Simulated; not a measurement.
# AlH4+ (singlet): wB97M-V, B2PLYP, RKS PBE0 over a scan of the distance Al1–H5, cc-pVDZ

How well do these functionals follow the top wave-function level for AlH4+ (singlet) over a scan of the distance Al1–H5?

Method: cc-pVDZ, all electrons in the functionals, frozen cores in the correlation of double hybrids and RPA; program: unnamed code, Gaussian basis.

Plan: wB97M-V, B2PLYP, RKS PBE0, at 1.216 Å; 1.422 Å; 1.552 Å; 1.749 Å; 1.882 Å; 2.132 Å; 2.478 Å; 2.819 Å; 3.476 Å; 4.181 Å; 5.249 Å (not every functional at every point).

47 further runs of the same task are left out: 33 for a known fault of the program, 9 that didn't finish, 5 set aside as unsound or not needed.

### Step 1. The system

The geometry derives from a PBE0/def2-TZVP stationary point (not a proven minimum). One bond is set to the value named and the two fragments are kept rigid.

5 atoms, charge 1, spin multiplicity 1.

Atoms are counted from 1 here; the program's logs count them from 0.

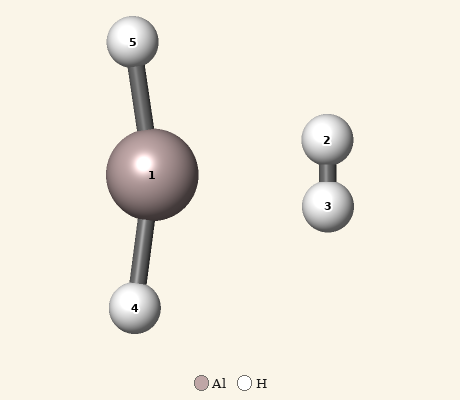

The geometry (aluminium light grey, hydrogen white); atoms are numbered from 1 in the order of the file.

No dispersion term is added; wB97M-V holds VV10 nonlocal correlation.

The geometry shown and the zero of energy belong to the point 1.552 Å. The yardstick, FCI, and other wave-function levels (R restricted, U unrestricted, valence and pair active spaces) come from earlier runs.

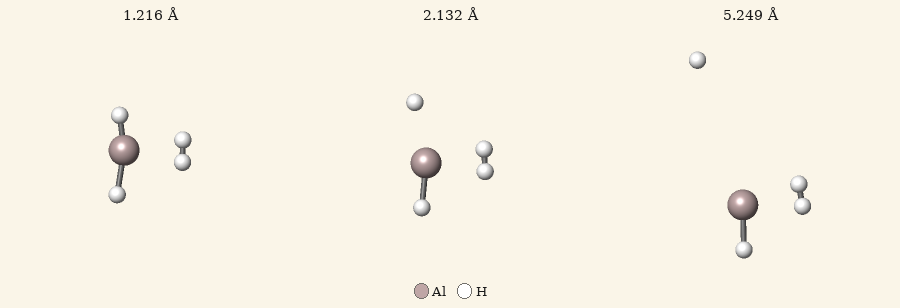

Three points of the scan; sticks are drawn by distance.

### Step 2. wB97M-V, 1.216 Å

in.yaml reads:

```yaml
crystal:
  periodic: [false, false, false]
  atoms:
    - {symbol: Al, position_ang: [0.000000, -0.010816, -0.120140]}
    - {symbol: H, position_ang: [0.000000, -0.395609, 1.920910]}
    - {symbol: H, position_ang: [0.000000, 0.373977, 1.920910]}
    - {symbol: H, position_ang: [-0.000002, 1.526119, -0.336291]}
    - {symbol: H, position_ang: [0.000001, -1.214965, -0.289490]}
basis:
  gaussian: {orbitals: cc-pVDZ}
total_charge: 1
hamiltonian: {xc: {name: wB97M-V}}
output: {forces: true, orbitals: {seedname: orbitals}}
```

Launch:

```console
$ dft run in.yaml --threads 1 --pin off --events-out ev --progress --plain --max-ram 2393MiB
```

Standard output, shortened:

```text
Functional definition: wB97M-V
  name "wB97M-V"
  cite "Mardirossian & Head-Gordon, J. Chem. Phys. 144, 214110 (2016) doi:10.1063/1.4952647"
  cite "Becke, J. Chem. Phys. 107, 8554 (1997) doi:10.1063/1.475007"
  cite "Vydrov & Van Voorhis, J. Chem. Phys. 133, 244103 (2010) doi:10.1063/1.3521275"
  # Of w^i u^j: cxij and so on, Table III.
[...]
  gx(w, u) = 1 - cx + cx01*u + cx10*w
  gss(w, u) = css00 + css04*u^4 + css10*w + css20*w^2 + css43*w^4*u^3
  gos(w, u) = cos00 + cos10*w + (cos20 + cos21*u)*w^2 + (cos60 + cos61*u)*w^6
[...]
      + integral(e_c_pw_mod_opposite_spin*gos(b97_w_opposite, b97_u_opposite)) + vv10(b, c)
350 factors; integrals over basis functions are off by at most 1.6e-3 eV
[...]
reference -6650.18645060 eV, -244.3898444012 hartree; 8, 8 occupied and 30, 30 virtual orbitals, 350 factors
Total energy: -6650.18645060 eV, -244.3898444012 hartree
Atom 0 at     0.000000    -0.010816    -0.120140 Å, force    -0.000010    10.223357     1.212267 eV/Å
Atom 1 at     0.000000    -0.395609     1.920910 Å, force     0.000000    -0.226164     0.121260 eV/Å
Atom 2 at     0.000000     0.373977     1.920910 Å, force    -0.000000     0.225601     0.081434 eV/Å
Atom 3 at    -0.000002     1.526119    -0.336291 Å, force     0.000000    -0.043803     0.015920 eV/Å
Atom 4 at     0.000001    -1.214965    -0.289490 Å, force     0.000010   -10.178990    -1.430881 eV/Å
Dipole moment:     0.000000    -0.032560     0.212485 e Å
```

Wall time 2.3 s (1 thread of Arm Neoverse V2, shared host).

### Step 3. wB97M-V, 1.422 Å

in.yaml reads:

```yaml
crystal:
  periodic: [false, false, false]
  atoms:
    - {symbol: Al, position_ang: [0.000000, -0.004186, -0.119208]}
    - {symbol: H, position_ang: [0.000000, -0.388979, 1.921842]}
    - {symbol: H, position_ang: [0.000000, 0.380607, 1.921842]}
    - {symbol: H, position_ang: [-0.000002, 1.532749, -0.335359]}
    - {symbol: H, position_ang: [0.000002, -1.412328, -0.317247]}
basis:
  gaussian: {orbitals: cc-pVDZ}
total_charge: 1
hamiltonian: {xc: {name: wB97M-V}}
output: {forces: true, orbitals: {seedname: orbitals}}
```

Same command.

Standard output, shortened:

```text
Functional definition: wB97M-V
  name "wB97M-V"
  cite "Mardirossian & Head-Gordon, J. Chem. Phys. 144, 214110 (2016) doi:10.1063/1.4952647"
  cite "Becke, J. Chem. Phys. 107, 8554 (1997) doi:10.1063/1.475007"
  cite "Vydrov & Van Voorhis, J. Chem. Phys. 133, 244103 (2010) doi:10.1063/1.3521275"
  # Of w^i u^j: cxij and so on, Table III.
[...]
  gx(w, u) = 1 - cx + cx01*u + cx10*w
[...]
Atom 1 at     0.000000    -0.388979     1.921842 Å, force     0.000000    -0.238766     0.108794 eV/Å
Atom 2 at     0.000000     0.380607     1.921842 Å, force    -0.000000     0.238572     0.093321 eV/Å
Atom 3 at    -0.000002     1.532749    -0.335359 Å, force     0.000000    -0.053196     0.009769 eV/Å
Atom 4 at     0.000002    -1.412328    -0.317247 Å, force     0.000003    -2.475493    -0.349604 eV/Å
Dipole moment:     0.000000    -0.011815     0.215740 e Å
```

Run time: 2.3 s. Hardware: 1 thread of Arm Neoverse V2, shared host.

### Step 4. wB97M-V, 1.552 Å

in.yaml reads:

```yaml
crystal:
  periodic: [false, false, false]
  atoms:
    - {symbol: Al, position_ang: [0.000000, 0.000000, -0.118619]}
    - {symbol: H, position_ang: [0.000000, -0.384792, 1.922431]}
    - {symbol: H, position_ang: [0.000000, 0.384794, 1.922430]}
    - {symbol: H, position_ang: [0.000000, 1.536935, -0.334772]}
    - {symbol: H, position_ang: [0.000000, -1.536935, -0.334770]}
basis:
  gaussian: {orbitals: cc-pVDZ}
total_charge: 1
hamiltonian: {xc: {name: wB97M-V}}
output: {orbitals: {seedname: orbitals}}
```

Launched as before.

Standard output, shortened:

```text
Functional definition: wB97M-V
  name "wB97M-V"
  cite "Mardirossian & Head-Gordon, J. Chem. Phys. 144, 214110 (2016) doi:10.1063/1.4952647"
  cite "Becke, J. Chem. Phys. 107, 8554 (1997) doi:10.1063/1.475007"
  cite "Vydrov & Van Voorhis, J. Chem. Phys. 133, 244103 (2010) doi:10.1063/1.3521275"
  # Of w^i u^j: cxij and so on, Table III.
[...]
  gx(w, u) = 1 - cx + cx01*u + cx10*w
[...]
350 factors; integrals over basis functions are off by at most 1.6e-3 eV
146 factors; integrals over basis functions are off by at most 1.3e-5 eV
[...]
mean field -6651.54222600 eV, -244.4396682283 hartree, gradient 6.2e-5 eV, S^2 0.000000; 0 other end points of the search recorded, 0 dependent functions left out
reference -6651.54227086 eV, -244.4396698769 hartree; 8, 8 occupied and 30, 30 virtual orbitals, 350 factors
Total energy: -6651.54227086 eV, -244.4396698769 hartree
```

It took 1.7 s on 1 thread of Arm Neoverse V2, shared host.

### Step 5. wB97M-V, 1.749 Å

in.yaml reads:

```yaml
crystal:
  periodic: [false, false, false]
  atoms:
    - {symbol: Al, position_ang: [0.000000, 0.006338, -0.117728]}
    - {symbol: H, position_ang: [0.000000, -0.378455, 1.923322]}
    - {symbol: H, position_ang: [0.000000, 0.391131, 1.923322]}
    - {symbol: H, position_ang: [-0.000002, 1.543273, -0.333879]}
    - {symbol: H, position_ang: [0.000002, -1.725617, -0.361307]}
basis:
  gaussian: {orbitals: cc-pVDZ}
total_charge: 1
hamiltonian: {xc: {name: wB97M-V}}
output: {forces: true, orbitals: {seedname: orbitals}}
```

Same command.

Standard output, shortened:

```text
Functional definition: wB97M-V
  name "wB97M-V"
  cite "Mardirossian & Head-Gordon, J. Chem. Phys. 144, 214110 (2016) doi:10.1063/1.4952647"
  cite "Becke, J. Chem. Phys. 107, 8554 (1997) doi:10.1063/1.475007"
  cite "Vydrov & Van Voorhis, J. Chem. Phys. 133, 244103 (2010) doi:10.1063/1.3521275"
  # Of w^i u^j: cxij and so on, Table III.
[...]
  gx(w, u) = 1 - cx + cx01*u + cx10*w
[...]
Atom 1 at     0.000000    -0.378455     1.923322 Å, force     0.000000    -0.264971     0.090510 eV/Å
Atom 2 at     0.000000     0.391131     1.923322 Å, force    -0.000000     0.264952     0.112836 eV/Å
Atom 3 at    -0.000002     1.543273    -0.333879 Å, force     0.000000    -0.032397     0.000259 eV/Å
Atom 4 at     0.000002    -1.725617    -0.361307 Å, force    -0.000002     2.126339     0.300220 eV/Å
Dipole moment:    -0.000000     0.015477     0.220875 e Å
```

Wall time 2.3 s (1 thread of Arm Neoverse V2, shared host).

From 1.552 Å: +0.243 eV.

### Step 6. wB97M-V, 1.882 Å

in.yaml reads:

```yaml
crystal:
  periodic: [false, false, false]
  atoms:
    - {symbol: Al, position_ang: [0.000000, 0.010619, -0.117126]}
    - {symbol: H, position_ang: [0.000000, -0.374174, 1.923924]}
    - {symbol: H, position_ang: [0.000000, 0.395412, 1.923924]}
    - {symbol: H, position_ang: [-0.000002, 1.547554, -0.333277]}
    - {symbol: H, position_ang: [0.000002, -1.853041, -0.379228]}
basis:
  gaussian: {orbitals: cc-pVDZ}
total_charge: 1
hamiltonian: {xc: {name: wB97M-V}}
output: {forces: true, orbitals: {seedname: orbitals}}
```

Launched as before.

Standard output, shortened:

```text
Functional definition: wB97M-V
  name "wB97M-V"
  cite "Mardirossian & Head-Gordon, J. Chem. Phys. 144, 214110 (2016) doi:10.1063/1.4952647"
  cite "Becke, J. Chem. Phys. 107, 8554 (1997) doi:10.1063/1.475007"
  cite "Vydrov & Van Voorhis, J. Chem. Phys. 133, 244103 (2010) doi:10.1063/1.3521275"
  # Of w^i u^j: cxij and so on, Table III.
[...]
  gx(w, u) = 1 - cx + cx01*u + cx10*w
[...]
Atom 1 at     0.000000    -0.374174     1.923924 Å, force     0.000000    -0.275922     0.084111 eV/Å
Atom 2 at     0.000000     0.395412     1.923924 Å, force    -0.000000     0.276244     0.121348 eV/Å
Atom 3 at    -0.000002     1.547554    -0.333277 Å, force     0.000000    -0.015497    -0.002809 eV/Å
Atom 4 at     0.000002    -1.853041    -0.379228 Å, force    -0.000003     2.809661     0.398376 eV/Å
Dipole moment:    -0.000000     0.022525     0.222517 e Å
```

It took 2.3 s on 1 thread of Arm Neoverse V2, shared host.

From 1.552 Å: +0.579 eV.

### Step 7. wB97M-V, 2.132 Å

in.yaml reads:

```yaml
crystal:
  periodic: [false, false, false]
  atoms:
    - {symbol: Al, position_ang: [0.000000, 0.018665, -0.115994]}
    - {symbol: H, position_ang: [0.000000, -0.366128, 1.925056]}
    - {symbol: H, position_ang: [-0.000001, 0.403458, 1.925056]}
    - {symbol: H, position_ang: [-0.000002, 1.555600, -0.332145]}
    - {symbol: H, position_ang: [0.000003, -2.092559, -0.412913]}
basis:
  gaussian: {orbitals: cc-pVDZ}
total_charge: 1
magnetization: {spin_polarized: true, initial_magnetization: 0}
hamiltonian: {xc: {name: wB97M-V}}
output: {orbitals: {seedname: orbitals}}
```

Launched as before.

Standard output, shortened:

```text
Functional definition: wB97M-V
  name "wB97M-V"
  cite "Mardirossian & Head-Gordon, J. Chem. Phys. 144, 214110 (2016) doi:10.1063/1.4952647"
  cite "Becke, J. Chem. Phys. 107, 8554 (1997) doi:10.1063/1.475007"
  cite "Vydrov & Van Voorhis, J. Chem. Phys. 133, 244103 (2010) doi:10.1063/1.3521275"
  # Of w^i u^j: cxij and so on, Table III.
[...]
  gx(w, u) = 1 - cx + cx01*u + cx10*w
[...]
350 factors; integrals over basis functions are off by at most 1.6e-3 eV
146 factors; integrals over basis functions are off by at most 1.5e-5 eV
[...]
mean field -6650.18202119 eV, -244.3896816233 hartree, gradient 7.5e-5 eV, S^2 0.000000; 0 other end points of the search recorded, 0 dependent functions left out
reference -6650.18206576 eV, -244.3896832615 hartree; 8, 8 occupied and 30, 30 virtual orbitals, 350 factors
Total energy: -6650.18206576 eV, -244.3896832615 hartree
```

Run time: 2.9 s. Hardware: 1 thread of Arm Neoverse V2, shared host.

From the report: ⟨S²⟩ of the determinant 0.000 (pure singlet: 0.00).

From 1.552 Å: +1.360 eV.

### Step 8. wB97M-V, 2.478 Å

in.yaml reads:

```yaml
crystal:
  periodic: [false, false, false]
  atoms:
    - {symbol: Al, position_ang: [0.000000, 0.029800, -0.114428]}
    - {symbol: H, position_ang: [0.000000, -0.354993, 1.926622]}
    - {symbol: H, position_ang: [-0.000001, 0.414593, 1.926622]}
    - {symbol: H, position_ang: [-0.000002, 1.566735, -0.330579]}
    - {symbol: H, position_ang: [0.000003, -2.424051, -0.459534]}
basis:
  gaussian: {orbitals: cc-pVDZ}
total_charge: 1
magnetization: {spin_polarized: true, initial_magnetization: 0}
hamiltonian: {xc: {name: wB97M-V}}
output: {orbitals: {seedname: orbitals}}
```

Launched as before.

Standard output, shortened:

```text
Functional definition: wB97M-V
  name "wB97M-V"
  cite "Mardirossian & Head-Gordon, J. Chem. Phys. 144, 214110 (2016) doi:10.1063/1.4952647"
  cite "Becke, J. Chem. Phys. 107, 8554 (1997) doi:10.1063/1.475007"
  cite "Vydrov & Van Voorhis, J. Chem. Phys. 133, 244103 (2010) doi:10.1063/1.3521275"
  # Of w^i u^j: cxij and so on, Table III.
[...]
  gx(w, u) = 1 - cx + cx01*u + cx10*w
[...]
350 factors; integrals over basis functions are off by at most 1.6e-3 eV
146 factors; integrals over basis functions are off by at most 1.8e-5 eV
[...]
mean field -6649.08435427 eV, -244.3493431081 hartree, gradient 1.1e-5 eV, S^2 0.057293; 3 other end points of the search recorded, 0 dependent functions left out
reference -6649.08439967 eV, -244.3493447768 hartree; 8, 8 occupied and 30, 30 virtual orbitals, 350 factors
Total energy: -6649.08439967 eV, -244.3493447768 hartree
```

Run time: 8 s. Hardware: 1 thread of Arm Neoverse V2, shared host.

From the report: ⟨S²⟩ of the determinant 0.057 (pure singlet: 0.00).

From 1.552 Å: +2.458 eV.

### Step 9. wB97M-V, 2.819 Å

in.yaml reads:

```yaml
crystal:
  periodic: [false, false, false]
  atoms:
    - {symbol: Al, position_ang: [0.000000, 0.040775, -0.112885]}
    - {symbol: H, position_ang: [0.000000, -0.344018, 1.928165]}
    - {symbol: H, position_ang: [-0.000001, 0.425568, 1.928165]}
    - {symbol: H, position_ang: [-0.000002, 1.577710, -0.329036]}
    - {symbol: H, position_ang: [0.000003, -2.750754, -0.505481]}
basis:
  gaussian: {orbitals: cc-pVDZ}
total_charge: 1
magnetization: {spin_polarized: true, initial_magnetization: 0}
hamiltonian: {xc: {name: wB97M-V}}
output: {orbitals: {seedname: orbitals}}
```

Same command.

Standard output, shortened:

```text
Functional definition: wB97M-V
  name "wB97M-V"
  cite "Mardirossian & Head-Gordon, J. Chem. Phys. 144, 214110 (2016) doi:10.1063/1.4952647"
  cite "Becke, J. Chem. Phys. 107, 8554 (1997) doi:10.1063/1.475007"
  cite "Vydrov & Van Voorhis, J. Chem. Phys. 133, 244103 (2010) doi:10.1063/1.3521275"
  # Of w^i u^j: cxij and so on, Table III.
[...]
  gx(w, u) = 1 - cx + cx01*u + cx10*w
[...]
350 factors; integrals over basis functions are off by at most 1.6e-3 eV
146 factors; integrals over basis functions are off by at most 2.1e-5 eV
[...]
mean field -6648.43006345 eV, -244.3252983640 hartree, gradient 5.6e-5 eV, S^2 0.601989; 3 other end points of the search recorded, 0 dependent functions left out
reference -6648.43010839 eV, -244.3253000154 hartree; 8, 8 occupied and 30, 30 virtual orbitals, 350 factors
Total energy: -6648.43010839 eV, -244.3253000154 hartree
```

Run time: 8 s. Hardware: 1 thread of Arm Neoverse V2, shared host.

From the report: ⟨S²⟩ of the determinant 0.602 (pure singlet: 0.00). The determinant is far from a pure spin state, so its energy mixes those of several spin states (harmless only where they are near-degenerate, as at dissociation).

From 1.552 Å: +3.112 eV.

### Step 10. wB97M-V, 3.476 Å

in.yaml reads:

```yaml
crystal:
  periodic: [false, false, false]
  atoms:
    - {symbol: Al, position_ang: [0.000000, 0.061919, -0.109911]}
    - {symbol: H, position_ang: [0.000000, -0.322874, 1.931139]}
    - {symbol: H, position_ang: [-0.000001, 0.446712, 1.931139]}
    - {symbol: H, position_ang: [-0.000002, 1.598854, -0.326062]}
    - {symbol: H, position_ang: [0.000004, -3.380206, -0.594006]}
basis:
  gaussian: {orbitals: cc-pVDZ}
total_charge: 1
magnetization: {spin_polarized: true, initial_magnetization: 0}
hamiltonian: {xc: {name: wB97M-V}}
output: {forces: true, orbitals: {seedname: orbitals}}
```

Same command.

Standard output:

```text
Functional definition: wB97M-V
  name "wB97M-V"
  cite "Mardirossian & Head-Gordon, J. Chem. Phys. 144, 214110 (2016) doi:10.1063/1.4952647"
  cite "Becke, J. Chem. Phys. 107, 8554 (1997) doi:10.1063/1.475007"
  cite "Vydrov & Van Voorhis, J. Chem. Phys. 133, 244103 (2010) doi:10.1063/1.3521275"
  # Of w^i u^j: cxij and so on, Table III.
  parameter omega = 0.3/bohr
  parameter cx = 0.15
  parameter cx01 = 1.007
  parameter cx10 = 0.259
  parameter css00 = 0.443
  parameter css04 = -1.437
  parameter css10 = -4.535
  parameter css20 = -3.390
  parameter css43 = 4.278
  parameter cos00 = 1.000
  parameter cos10 = 1.358
  parameter cos20 = 2.924
  parameter cos21 = -8.812
  parameter cos60 = -1.390
  parameter cos61 = 9.142
  parameter b = 6.0
  parameter c = 0.01
  gx(w, u) = 1 - cx + cx01*u + cx10*w
  gss(w, u) = css00 + css04*u^4 + css10*w + css20*w^2 + css43*w^4*u^3
  gos(w, u) = cos00 + cos10*w + (cos20 + cos21*u)*w^2 + (cos60 + cos61*u)*w^6
  exchange = spin_sum(e_x_unif_sr(omega)*gx(b97_w, b97_u_x)) + cx*exact_x_sr(omega) + exact_x_lr(omega)
  correlation = spin_sum(e_c_pw_mod_same_spin*gss(b97_w, b97_u_same))
      + integral(e_c_pw_mod_opposite_spin*gos(b97_w_opposite, b97_u_opposite)) + vv10(b, c)
350 factors; integrals over basis functions are off by at most 1.6e-3 eV
146 factors; integrals over basis functions are off by at most 3.7e-5 eV
mean field evaluation 1: about -6644.8226 eV, gradient 9.8e0 eV
mean field evaluation 2: about -6644.1315 eV, gradient 1.3e1 eV
mean field evaluation 4: about -6646.8590 eV, gradient 5.1e-1 eV
mean field evaluation 8: about -6646.8627 eV, gradient 4.2e-3 eV
mean field evaluation 16: about -6647.1380 eV, gradient 1.7e0 eV
mean field evaluation 32: about -6648.0487 eV, gradient 3.9e-2 eV
mean field -6648.04875985 eV, -244.3112857151 hartree, gradient 7.9e-5 eV, S^2 0.920580; 3 other end points of the search recorded, 0 dependent functions left out
the calculation of the forces begins
reference -6648.04880531 eV, -244.3112873860 hartree; 8, 8 occupied and 30, 30 virtual orbitals, 350 factors
Total energy: -6648.04880531 eV, -244.3112873860 hartree
Atom 0 at     0.000000     0.061919    -0.109911 Å, force     0.000001    -0.904306    -0.537665 eV/Å
Atom 1 at     0.000000    -0.322874     1.931139 Å, force     0.000000    -0.198892     0.157127 eV/Å
Atom 2 at    -0.000001     0.446712     1.931139 Å, force    -0.000000     0.300428     0.332621 eV/Å
Atom 3 at    -0.000002     1.598854    -0.326062 Å, force    -0.000001     0.567083     0.013653 eV/Å
Atom 4 at     0.000004    -3.380206    -0.594006 Å, force    -0.000000     0.235687     0.034264 eV/Å
Dipole moment:     0.000000    -0.093758     0.208523 e Å
```

Run time: 10 s. Hardware: 1 thread of Arm Neoverse V2, shared host.

From the report: ⟨S²⟩ of the determinant 0.921 (pure singlet: 0.00). The determinant is far from a pure spin state, so its energy mixes those of several spin states (harmless only where they are near-degenerate, as at dissociation).

From 1.552 Å: +3.493 eV.

### Step 11. wB97M-V, 4.181 Å

in.yaml reads:

```yaml
crystal:
  periodic: [false, false, false]
  atoms:
    - {symbol: Al, position_ang: [0.000000, 0.084609, -0.106720]}
    - {symbol: H, position_ang: [0.000000, -0.300184, 1.934330]}
    - {symbol: H, position_ang: [-0.000001, 0.469402, 1.934330]}
    - {symbol: H, position_ang: [-0.000002, 1.621544, -0.322871]}
    - {symbol: H, position_ang: [0.000005, -4.055647, -0.688999]}
basis:
  gaussian: {orbitals: cc-pVDZ}
total_charge: 1
magnetization: {spin_polarized: true, initial_magnetization: 0}
hamiltonian: {xc: {name: wB97M-V}}
output: {forces: true, orbitals: {seedname: orbitals}}
```

Launched as before.

Standard output:

```text
Functional definition: wB97M-V
  name "wB97M-V"
  cite "Mardirossian & Head-Gordon, J. Chem. Phys. 144, 214110 (2016) doi:10.1063/1.4952647"
  cite "Becke, J. Chem. Phys. 107, 8554 (1997) doi:10.1063/1.475007"
  cite "Vydrov & Van Voorhis, J. Chem. Phys. 133, 244103 (2010) doi:10.1063/1.3521275"
  # Of w^i u^j: cxij and so on, Table III.
  parameter omega = 0.3/bohr
  parameter cx = 0.15
  parameter cx01 = 1.007
  parameter cx10 = 0.259
  parameter css00 = 0.443
  parameter css04 = -1.437
  parameter css10 = -4.535
  parameter css20 = -3.390
  parameter css43 = 4.278
  parameter cos00 = 1.000
  parameter cos10 = 1.358
  parameter cos20 = 2.924
  parameter cos21 = -8.812
  parameter cos60 = -1.390
  parameter cos61 = 9.142
  parameter b = 6.0
  parameter c = 0.01
  gx(w, u) = 1 - cx + cx01*u + cx10*w
  gss(w, u) = css00 + css04*u^4 + css10*w + css20*w^2 + css43*w^4*u^3
  gos(w, u) = cos00 + cos10*w + (cos20 + cos21*u)*w^2 + (cos60 + cos61*u)*w^6
  exchange = spin_sum(e_x_unif_sr(omega)*gx(b97_w, b97_u_x)) + cx*exact_x_sr(omega) + exact_x_lr(omega)
  correlation = spin_sum(e_c_pw_mod_same_spin*gss(b97_w, b97_u_same))
      + integral(e_c_pw_mod_opposite_spin*gos(b97_w_opposite, b97_u_opposite)) + vv10(b, c)
350 factors; integrals over basis functions are off by at most 1.6e-3 eV
146 factors; integrals over basis functions are off by at most 7.6e-5 eV
mean field evaluation 1: about -6642.0886 eV, gradient 9.9e0 eV
mean field evaluation 2: about -6635.4004 eV, gradient 2.1e1 eV
mean field evaluation 4: about -6645.8028 eV, gradient 3.7e0 eV
mean field evaluation 8: about -6646.0247 eV, gradient 2.3e-2 eV
mean field evaluation 16: about -6646.4041 eV, gradient 2.4e0 eV
mean field evaluation 32: about -6647.9624 eV, gradient 1.7e-2 eV
mean field -6647.96239788 eV, -244.3081119713 hartree, gradient 2.5e-5 eV, S^2 0.988420; 3 other end points of the search recorded, 0 dependent functions left out
the calculation of the forces begins
reference -6647.96244521 eV, -244.3081137106 hartree; 8, 8 occupied and 30, 30 virtual orbitals, 350 factors
Total energy: -6647.96244521 eV, -244.3081137106 hartree
Atom 0 at     0.000000     0.084609    -0.106720 Å, force     0.000001    -0.740906    -0.514661 eV/Å
Atom 1 at     0.000000    -0.300184     1.934330 Å, force     0.000000    -0.198942     0.163354 eV/Å
Atom 2 at    -0.000001     0.469402     1.934330 Å, force    -0.000000     0.296311     0.337270 eV/Å
Atom 3 at    -0.000002     1.621544    -0.322871 Å, force    -0.000001     0.586615     0.005283 eV/Å
Atom 4 at     0.000005    -4.055647    -0.688999 Å, force    -0.000000     0.056923     0.008755 eV/Å
Dipole moment:    -0.000000     0.027168     0.228035 e Å
```

Wall time 8.5 s (1 thread of Arm Neoverse V2, shared host).

From the report: ⟨S²⟩ of the determinant 0.988 (pure singlet: 0.00). The determinant is far from a pure spin state, so its energy mixes those of several spin states (harmless only where they are near-degenerate, as at dissociation).

From 1.552 Å: +3.580 eV.

[end of part 1 of 3]
